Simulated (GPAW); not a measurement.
# Bands of SnO along high-symmetry lines

Romarchite (SnO), tetragonal, space group P4/nmm (No. 129); a = 3.799 Å and c = 4.841 Å. The bands below were taken from an LDA calculation by GPAW (a plane-wave cutoff of 600 eV). Dots are the computed points. Zero is the top of the valence band.

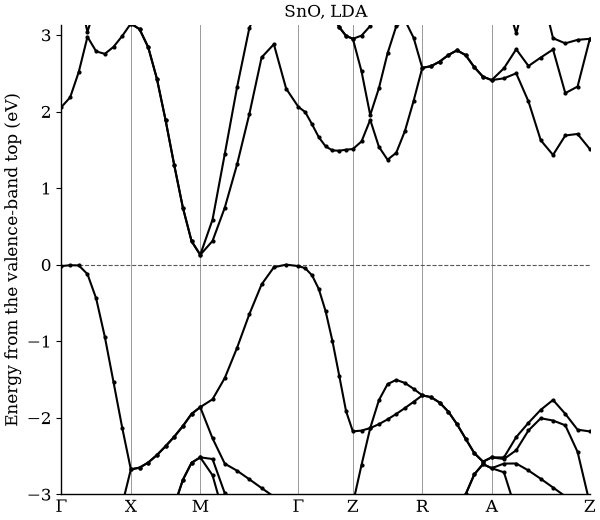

On the lines shown, the highest filled state is between Γ and M (about 12 % of the way from Γ), the lowest empty one at M. That makes an indirect gap of 0.13 eV. Vertical transitions start at 1.97 eV, between Γ and Z (about 25 % of the way from Γ). Another maximum, between Γ and X (about 12 % of the way from Γ), lies only 7 meV lower. Spin–orbit coupling is left out; with Sn in the crystal it would split and shift some of these bands, gaps included.

| point | highest filled (eV) | lowest empty (eV) | difference (eV) |
| --- | --- | --- | --- |
| Γ | −0.02 | 2.06 | 2.08 |
| X | −2.67 | 3.15 | 5.82 |
| M | −1.86 | 0.13 | 1.99 |
| Z | −2.18 | 1.51 | 3.69 |
| R | −1.71 | 2.57 | 4.28 |
| A | −2.52 | 2.41 | 4.93 |

Some of these levels lie outside the frame of the plot.

Measured cost of this study's runs, whether or not they are used above (GPAW, LDA, SnO, 4 atoms, cutoff 600 eV), all on 4 MPI ranks of Intel Xeon Platinum 8488C (Sapphire Rapids), shared host:

| run | k-mesh | wall time |
| --- | --- | --- |
| SCF | 6×6×6 | 18 s |
| bands | – | 21 s |

Each time is that of one step. Some steps read the files of earlier runs, which need not all be listed here.
